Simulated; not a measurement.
# Ca₂RuO₄: which moments are parallel?

Ca₂RuO₄ (space group Pbca, No. 61). Collinear spins, PBEsol+U. Red arrows stand for moments up, blue ones for moments down; the arrows' direction in space is only a way to draw them. Other atoms are drawn small. Thin lines mark a cell that repeats in the calculation.

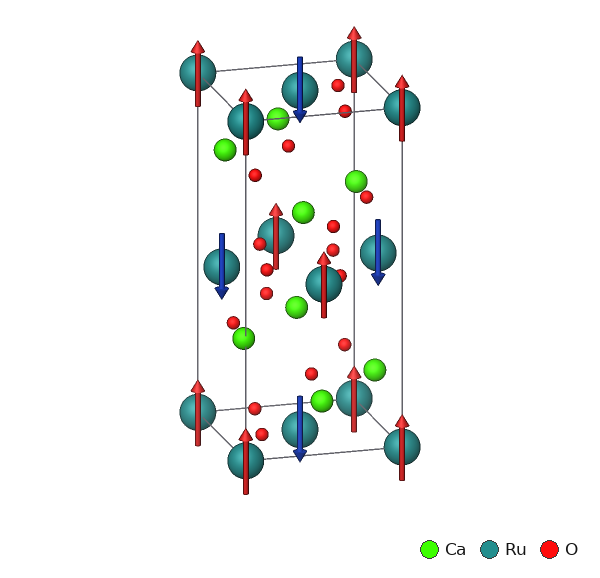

The Ru atoms carry 1.04 μB each, as the program attributes them to the atoms. Weaker moments, up to 0.11 μB on O, have no arrow. Counted once each, as many moments point up as down, so the order is antiferromagnetic; the picture shows some atoms more than once. Seen from any one Ru atom, all four Ru at 3.89 Å are antiparallel; both Ru at 5.39 Å are parallel; both Ru at 5.60 Å are parallel. Whether this order is the lowest in energy takes runs of other orders to tell.

The run (SCF, PBEsol+U, spin-polarised, Ca2RuO4, 28 atoms, k-mesh 4×4×2, cutoff 420 eV) took 4.1 s on 1 × NVIDIA GB200 (shared by up to 2 runs) with 32 threads of Arm Neoverse V2, shared host.
